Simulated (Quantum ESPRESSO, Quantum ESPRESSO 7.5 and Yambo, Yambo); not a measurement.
**How the form of the self-energy moves the gap of BN (Qingsongite)**

Aim: compare treatments of exchange, screening and correlation for the gap of BN (Qingsongite).

Program: Quantum ESPRESSO 7.5 and Yambo 5.3.0. Level of theory: PBE and many-body steps on it, plane waves. Results are calculated unless marked as measured.

## 1. The structure

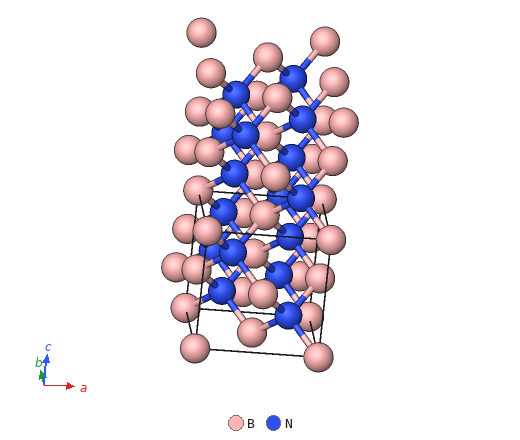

The starting structure, seen slightly off an axis (boron pink, nitrogen blue). 1×2×2 cells are drawn. This picture shows the conventional cell, with its axes. Bonds to atoms that aren't drawn are left out. Some periodic images of atoms are drawn too.

The cell and positions come from the Crystallography Open Database and are kept as given unless a step says otherwise.

## 2. Empty states on the mesh, 10×10×10 mesh, 143 bands

This step: Quantum ESPRESSO 7.5; DFT, PBE, plane waves, norm-conserving pseudopotentials.

The sums over transitions need many empty states on a uniform mesh; this step solves for them.

File pw.in:

```
&control
  calculation = 'nscf'
  prefix = 'x'
  outdir = 'o'
  pseudo_dir = 'pseudo'
/
&system
  ibrav = 0
  nat = 2
  ntyp = 2
  ecutwfc = 72.0
  nbnd = 143
  force_symmorphic = .true.
/
&electrons
  conv_thr = 1e-9
  electron_maxstep = 80
  diago_full_acc = .true.
  diago_thr_init = 5e-6
/
ATOMIC_SPECIES
  B 10.81 B.upf
  N 14.007 N.upf
CELL_PARAMETERS angstrom
  -0.0000000000 1.8075000000 1.8075000000
  1.8075000000 0.0000000000 1.8075000000
  1.8075000000 1.8075000000 -0.0000000000
ATOMIC_POSITIONS crystal
  B 0.0000000000 0.0000000000 0.0000000000
  N 0.2500000000 0.2500000000 0.2500000000
K_POINTS automatic
  10 10 10 0 0 0
```

The run is started by

```console
> OMP_NUM_THREADS=1 mpirun -n 8 pw.x -nk 4 -in pw.in > pw.out
```

Log:

```text
Program PWSCF v.7.5 starts

     This program is part of the open-source Quantum ESPRESSO suite
     for quantum simulation of materials; please cite
         "P. Giannozzi et al., J. Phys.:Condens. Matter 21 395502 (2009);
         "P. Giannozzi et al., J. Phys.:Condens. Matter 29 465901 (2017);
         "P. Giannozzi et al., J. Chem. Phys. 152 154105 (2020);
     in publications or presentations arising from this work. More details at

     Atomic positions and unit cell read from directory:
     o/x.save/

     Message from routine setup:
[...]
194.9141 195.4263 195.4263 197.7941 198.1078 198.6495 198.6495 200.3380
     [... 6 further rows ...]
   269.3325 269.3325 270.4985 274.0674 275.5195 275.5195 280.6660 281.1215
   281.1215 282.1629 282.1629 282.5070 286.6833 286.6833 287.6233

          k = 0.2121 0.2121-0.2121 (   827 PWs)   bands (ev):

     [... further k-points ...]

     highest occupied, lowest unoccupied level (ev):    11.1555   15.6904

     XML data file, pseudopotentials, collected wavefunctions

=------------------------------------------------------------------------------=
   JOB DONE.
=------------------------------------------------------------------------------=
```

Run time: 12 s. Hardware: 8 MPI ranks of Arm Neoverse V1, shared host; peak memory 0.39 GiB.

This step gave:

| Item | Value |
| --- | --- |
| gap | 4.535 eV |
| k of the valence top | 0, 0, 0 |
| k of the conduction bottom | 0, -0.5, -0.5 |
| least direct gap | 8.878 eV |
| k points computed | 47 |
| lowest point of the top converged band, above the valence top | 273.9612 eV |

On this mesh the gap is 4.535 eV.

The density comes from a self-consistent run that is not shown.

## 3. Conversion and set-up

This step: Yambo 5.3.0; conversion and set-up on PBE, plane waves, norm-conserving pseudopotentials.

The states are converted to the many-body program's format and the q mesh is built.

The run is started by

```console
> (cd o/x.save; p2y > p2y.log; mv SAVE ../..); yambo > setup.log
```

Log:

```text
 Yambo, version 5.3.0

 [02] CORE Variables Setup
 =========================

  [02.01] Unit cells
  ==================

  Cell kind             :  FCC
  Atoms in the cell     :  B  N
  number of B  atoms    :  1
  number of N  atoms    :  1

  List of atomic masses
  Mass of B     :  10.81000
  Mass of N     :  14.00700

  List of atomic coordinates    : [cc]
  B1       :  0.000000  0.000000  0.000000  order 1
  N1       :  1.707840  1.707840  1.707840  order 2

  Alat factors          :  3.415680  3.415680  3.415680 [a.u.]
  Direct lattice volume :  79.70059 [a.u.]
[...]
Q [ 1]         [rlu]:  0.000000  0.000000  0.000000
 Q [ 2]         [rlu]: -0.95704E-17 -0.95704E-17  0.10000
 Q [ 3]         [rlu]: -0.16719E-16 -0.16719E-16  0.20000
[...]
Q [ 8]         [rlu]: -0.10781E-16  0.10000      0.20000
 Q [ 9]         [rlu]: -0.16307E-17  0.10000      0.30000
 Q [10]         [rlu]:  0.86048E-18  0.10000      0.40000
     [... 35 further rows ...]
 Q [46]         [rlu]:  0.200000  0.400000 -0.300000
 Q [47]         [rlu]:  0.200000 -0.500000 -0.300000

  [03.01] X indexes
  =================

   [03.01.01] Sigma indexes
   ========================

 [06] Game Over & Game summary
```

## 4. G0W0, Godby-Needs plasmon pole

Now the one-shot GW correction: screening in the RPA, then the self-energy of the levels asked for.

This step: G0W0 on PBE, plane waves, norm-conserving pseudopotentials.

File gw2.in:

```
HF_and_locXC
gw0
dyson
ppa
em1d
rim_cut
RandQpts= 1000000
RandGvec= 1 RL
EXXRLvcs= 72 Ry
VXCRLvcs= 288 Ry
Chimod= "HARTREE"
% BndsRnXp
 1 | 60 |
%
NGsBlkXp= 17 Ry
% LongDrXp
 1 | 1 | 1 |
%
% GbndRnge
 1 | 60 |
%
DysSolver= "n"
ExtendOut
PPAPntXp= 27.21138 eV
% QPkrange
 1 | 1 | 3 | 6 |
 31 | 31 | 3 | 6 |
%
```

The run is started by

```console
> OMP_NUM_THREADS=1 mpirun -n 8 yambo -F gw2.in -J gw2 -C gw2 > gw2.log
```

Log:

```text
 Yambo, version 5.3.0

 [02] CORE Variables Setup
 =========================

  [... cell, symmetries and grids as in the set-up ...]

  [02.05] Energies & Occupations
  ==============================

  [X] === General ===
  [X] Electronic Temperature                        :  0.000000  0.000000 [eV K]
  [X] Bosonic    Temperature                        :  0.000000  0.000000 [eV K]
  [X] Finite Temperature mode                       : no
  [X] El. density                                   :  0.67737E+24 [cm-3]
  [X] Fermi Level                                   :  11.15554 [eV]

  [X] === Gaps and Widths ===
  [X] Conduction Band Min                           :  4.534824 [eV]
  [X] Valence Band Max                              :  0.000000 [eV]
  [X] Filled Bands                                  :   4
  [X] Empty Bands                                   :    5  143
  [X] Direct Gap                                    :  8.878136 [eV]
  [X] Direct Gap localized at k                     :  1
  [X] Indirect Gap                                  :  4.534824 [eV]
  [X] Indirect Gap between kpts                     :   1  31
  [X] Last valence band width                       :  6.366837 [eV]
  [X] 1st conduction band width                     :  6.090625 [eV]

 [03] Transferred momenta grid and indexing
 ==========================================

 IBZ Q-points                                      :   47
 BZ  Q-points                                      :  1000

 K/Q-points units:
 rlu = crystal or reduced units; cc = cartesian coordinates; iku = interal k-units

 Q [ 1]         [rlu]:  0.000000  0.000000  0.000000
 Q [ 2]         [rlu]: -0.95704E-17 -0.95704E-17  0.10000
 Q [ 3]         [rlu]: -0.16719E-16 -0.16719E-16  0.20000
 Q [ 4]         [rlu]:  0.86048E-18  0.86048E-18  0.30000
 Q [ 5]         [rlu]: -0.43125E-16 -0.43125E-16  0.40000
 Q [ 6]         [rlu]: -0.10686E-16 -0.10686E-16 -0.50000
 Q [ 7]         [rlu]: -0.86639E-17  0.10000      0.10000
 Q [ 8]         [rlu]: -0.10781E-16  0.10000      0.20000
 Q [ 9]         [rlu]: -0.16307E-17  0.10000      0.30000
 Q [10]         [rlu]:  0.86048E-18  0.10000      0.40000
     [... 35 further rows ...]
 Q [46]         [rlu]:  0.200000  0.400000 -0.300000
 Q [47]         [rlu]:  0.200000 -0.500000 -0.300000

 [04] Coloumb potential Random Integration (RIM)
 ===============================================

  [04.01] RIM initialization
  ==========================

  * Diagonal components only detected *

  8 x (sBL volume)        :  0.024898 [a.u.]
  sBZ random points       :  1000000
  Points outside the sBZ  :   7999624
  RL volume               :  3.112276 [a.u.]
  Integrated volume       :  3.112422 [a.u.]

  [04.02] RIM integrals
  =====================

  Gamma point sphere radius             :  0.052967 [a.u.]
  Points outside the sphere             :   799635
  [Int_sBZ(q=0) 1/q^2]*(Vol_sBZ)^(-1/3) =:  7.763403
                                 should be <:  7.795600

  Summary of Coulomb integrals for non-metallic bands |Q|[au] RIM/Bare

  Q [1] 0.100000E-4 0.995870 * Q [2] 0.159306 1.065375
  Q [7] 0.183951 1.063621 * Q [15] 0.260146 1.025346
  Q [8] 0.305049 1.019240 * Q [3] 0.318613 1.016906
  Q [16] 0.367902 1.013309 * Q [14] 0.400912 1.010248
  Q [32] 0.411327 1.010321 * Q [9] 0.450587 1.008591
  Q [17] 0.477919 1.007725 * Q [4] 0.477919 1.007625
[...]
Q [26] 0.915146 1.001909 * Q [31] 0.919756 1.002012
  Q [43] 0.919756 1.001892 * Q [44] 0.937971 1.001952
  Q [46] 0.951403 1.001765 * Q [30] 0.955839 1.001956
  Q [47] 0.990608 1.001767

 [WARNING] [Xp] User bands 1-60 break level degeneracy

 [05] Dipoles
 ============

  [05.01] Setup: observables and procedures
  =========================================

 [06] Dynamic Dielectric Matrix (PPA)
 ====================================

 [SLK-Inversion]  Pools        :  2
 [SLK-Inversion]  BLACS grid   :  2  2

 [WR./gw2//ndb.pp]---------------------------------------------------------------
  Brillouin Zone Q/K grids (IBZ/BZ)                :    47  1000    47  1000
  RL vectors                                       :  1211 [WF]
  Coulomb cutoff potential                         : none
  Electronic Temperature                           :  0.000000 [K]
  Bosonic    Temperature                           :  0.000000 [K]
  PPA    diel. fun.  energies                      : Perdew, Burke & Ernzerhof(X)+Perdew, Burke & Ernzerhof(C)
  wavefunctions                                    : Perdew, Burke & Ernzerhof(X)+Perdew, Burke & Ernzerhof(C)
  Global Gauge                                     : length
  X matrix size                                    :  137
  X band range                                     :    1   60
  X e/h energy range                               : -1.000000 -1.000000 [eV]
  X Time ordering                                  : R
  X Hxc Kernel                                     : HARTREE
  X Drude frequency                                :  0.000000  0.000000
  X poles                                          :  100.0000 [o/o]
  RL vectors in the sum                            :  1211
  [r,Vnl] included                                 : yes
  Field direction                                  :  0.577350E-5  0.577350E-5  0.577350E-5
  BZ energy Double Grid                            : no
  BZ energy DbGd points                            : 0
  BZ Q point size factor                           : -1.000000
  X Optical Averaged directions                    : none

 [07] Local Exchange-Correlation + Non-Local Fock
 ================================================

 [VXC] Plane waves :   6615
 [EXS] Plane waves :   893

 QP @ state[ 1 ] K range:  1  1
 QP @ state[ 1 ] b range:   3   6
 QP @ state[ 2 ] K range:  31  31
 QP @ state[ 2 ] b range:   3   6

 [xc] Functional : Perdew, Burke & Ernzerhof(X)+Perdew, Burke & Ernzerhof(C)
 [xc] LIBXC used to calculate xc functional
  PP Number of Atomic Species                      :  2
  NLCC RL compoments                               :   6615
  PP Number of Atomic Species                      :  2
  NLCC RL compoments                               :   6615

 [xc] E_xc :  -3.728768 [Ha]
      E_xc :  -7.457535 [Ry]

  Local XC kind (lXC) : Perdew, Burke & Ernzerhof(X)+Perdew, Burke & Ernzerhof(C)
  Non-Local XC kind (nlXC) : Hartree-Fock

  Corrections @ K [1] :  [eV]
 <3|nlXC|3> = -22.02077 -0.85936E-17 <3|lXC|3> = -18.51941 -0.75527E-15
 <4|nlXC|4> = -22.02078 -0.33345E-17 <4|lXC|4> = -18.51941  0.000000
 <5|nlXC|5> = -7.184726 -0.73215E-18 <5|lXC|5> = -13.77832 -0.18882E-15
 <6|nlXC|6> = -7.184727 -0.52443E-18 <6|lXC|6> = -13.77832  0.23602E-16

  Corrections @ K [31] :  [eV]
 <3|nlXC|3> = -21.61696 -0.90501E-18 <3|lXC|3> = -16.49611 -0.10031E-15
 <4|nlXC|4> = -21.61696  0.16424E-16 <4|lXC|4> = -16.49611 -0.10621E-15
 <5|nlXC|5> = -7.430741 -0.29971E-18 <5|lXC|5> = -12.57005  0.23602E-16
 <6|nlXC|6> = -6.801006 -0.27387E-18 <6|lXC|6> = -12.69606  0.28323E-15

 [08] Dyson equation: Newton solver
 ==================================

  [08.01] G0W0 (W PPA)
  ====================

  [  GW  ] Bands range     :    1   60
  [GW/PPA] G damping       :  0.100000 [eV]

  QP @ state[ 1 ] K range:  1  1
  QP @ state[ 1 ] b range:   3   6
  QP @ state[ 2 ] K range:  31  31
  QP @ state[ 2 ] b range:   3   6

   Sc/G bands                                       :    1   60
   Sc/G damping                                     :  0.100000 ev
   Sc bands terminator                              : no
   Sx RL components                                 :   893

   QP @ state[ 1 ] K range                          :  1  1
   QP @ state[ 1 ] b range                          :   3   6
   QP @ state[ 2 ] K range                          :  31  31
   QP @ state[ 2 ] b range                          :   3   6
   GF energies kind                                 : Perdew, Burke & Ernzerhof(X)+Perdew, Burke & Ernzerhof(C)
   GF WF`s kind                                     : Perdew, Burke & Ernzerhof(X)+Perdew, Burke & Ernzerhof(C)
   Xs energies kind                                 : Perdew, Burke & Ernzerhof(X)+Perdew, Burke & Ernzerhof(C)
   Xs WF`s kind                                     : Perdew, Burke & Ernzerhof(X)+Perdew, Burke & Ernzerhof(C)

 [11] Game Over & Game summary
```

Numbers from this step:

```yaml
g0w0_gap_on_the_points_computed: 5.993 eV
starting_gap_on_the_mesh: 4.535 eV
k_of_the_valence_top: 0, 0, 0
k_of_the_conduction_bottom: 0, -0.5, -0.5
least_direct_g0w0_gap_on_the_computed_points: 10.92 eV
z_at_the_valence_top: 0.8268
z_at_the_conduction_bottom: 0.8537
```

The gap on the mesh goes from 4.53 eV to 5.99 eV, a correction of +1.46 eV.

(Continued in part 2 of 2.)

[Paths, hosts, dates, memory and timing lines, banners, echoed tables and standing remarks are left out of the program output.]

[Logs are printed without paths, hosts, clocks, repeated set-up lines and the standing remarks that a program may print on its own settings, such as how far it seeks lower states.]

[Runs of the session that timed out or met a known fault of the program may be left out.]

[Hosts, paths, dates, database ids (printed as entryN), source tags and the programs' standing remarks are cut or masked in the printed files.]
